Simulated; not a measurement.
## Geometry relaxation of H2

- system: H2
- method: RKS PBE0-D4/def2-TZVP

Figures and captions count atoms from 1; the log counts them from 0 in places.

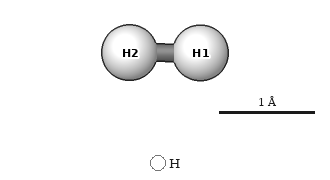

Figure 1. The structure as given in the input (ball-and-stick view, seen on its broad side; atoms are numbered from 1 in the order of the input). Bond lengths as drawn: H–H 0.75 Å.

**Input**
```yaml
crystal:
  periodic: [false, false, false]
  atoms:
    - {symbol: H, position_ang: [-2.239758, 0.699180, -0.082318]}
    - {symbol: H, position_ang: [-2.192689, 0.276929, -0.697347]}
basis:
  gaussian: {orbitals: def2-TZVP}
hamiltonian: {xc: pbe0, dispersion: d4}
relax: {f_tol: 0.005, max_steps: 200}
```

Launched with:
```bash
dft run in.yaml --threads 4 --pin off --events-out ev --progress --plain --max-ram 9574MiB
```

**What the program printed**
```
Functional definition: PBE0
  name "PBE0"
  cite "Adamo & Barone, J. Chem. Phys. 110, 6158 (1999) doi:10.1063/1.478522"
  cite "Perdew, Burke & Ernzerhof, Phys. Rev. Lett. 77, 3865 (1996) doi:10.1103/PhysRevLett.77.3865"
  parent pbe
  parameter a = 0.25
  parameter kappa = 0.804
  parameter beta = 0.06672455060314922
  exchange = (1 - a)*pbe_x(kappa = kappa, mu = beta*pi^2/3) + a*exact_x
  correlation = pbe_c(beta = beta)
88 factors; their error is unknown
mean field evaluation 1: about -31.7046 eV, gradient 5.0e0 eV
mean field evaluation 2: about -31.7888 eV, gradient 7.3e-1 eV
mean field evaluation 4: about -31.7886 eV, gradient 6.0e-2 eV
mean field evaluation 8: about -31.7886 eV, gradient 1.7e-5 eV
mean field -31.78861731 eV, -1.1682101390 hartree, gradient 1.7e-5 eV, S^2 0.000000; 0 other end points of the search recorded, 0 dependent functions left out
the calculation of the forces begins
reference -31.78863318 eV, -1.1682107223 hartree; 1, 1 occupied and 11, 11 virtual orbitals, 88 factors
relax step   1: F+E_penalty+E_count = -31.79022432 eV  Δ(F+E_penalty+E_count) = +0.000e0 eV  max|allowed force component| = 4.123e-2 eV/Å  Δτ_max = 0.0000 Å  (15 SCF iters, accepted)
these checks for a lower state are left out or cut short: starts, cluster_reference, orbital_swaps, neighbouring_geometries, increment
88 factors; their error is unknown
mean field evaluation 16: about -31.7887 eV, gradient 6.0e-6 eV
mean field -31.78865273 eV, -1.1682114406 hartree, gradient 6.0e-6 eV, S^2 0.000000; 0 other end points of the search recorded, 0 dependent functions left out
the calculation of the forces begins
reference -31.78866859 eV, -1.1682120236 hartree; 1, 1 occupied and 11, 11 virtual orbitals, 88 factors
relax step   2: F+E_penalty+E_count = -31.79025928 eV  Δ(F+E_penalty+E_count) = -3.496e-5 eV  max|allowed force component| = 9.765e-4 eV/Å  Δτ_max = 0.0007 Å  (14 SCF iters, accepted)
88 factors; their error is unknown
mean field -31.78865273 eV, -1.1682114406 hartree, gradient 6.0e-6 eV, S^2 0.000000; 1 other end points of the search recorded, 0 dependent functions left out
the calculation of the forces begins
reference -31.78866859 eV, -1.1682120236 hartree; 1, 1 occupied and 11, 11 virtual orbitals, 88 factors
Total energy: -31.79027514 eV, -1.1682710632 hartree
Atom 0 at    -2.239715     0.698796    -0.082878 Å, force     0.000075    -0.000670    -0.000976 eV/Å
Atom 1 at    -2.192732     0.277313    -0.696787 Å, force    -0.000075     0.000670     0.000976 eV/Å
Dipole moment:    -0.000000     0.000000     0.000000 e Å
```

**Trajectory as extended XYZ (Å, eV, eV/Å), 2 frames, from step=1 to step=2**
```
2
Properties=species:S:1:pos:R:3:forces:R:3 step=1 energy=-31.79022
H    -2.2398    0.6992   -0.0823    0.0032  -0.0283  -0.0412
H    -2.1927    0.2769   -0.6973   -0.0032   0.0283   0.0412
2
Properties=species:S:1:pos:R:3:forces:R:3 step=2 energy=-31.79026
H    -2.2397    0.6988   -0.0829    0.0001  -0.0007  -0.0010
H    -2.1927    0.2773   -0.6968   -0.0001   0.0007   0.0010
```

**Summary**

| quantity | value |
| --- | --- |
| outcome | converged |
| total energy | −31.7903 eV |
| mean-field energy | −31.7887 eV |
| dispersion energy | −0.0016 eV |
| SCF solution under orbital rotations | stable |
| largest force (length of the vector) at the end | 0.001 eV/Å |
| dipole moment | 0.00 D |
| hardware | 4 threads of Intel Xeon @ 2.50GHz, 180 GiB of memory available, shared host |
| peak memory | 0.5 GiB |
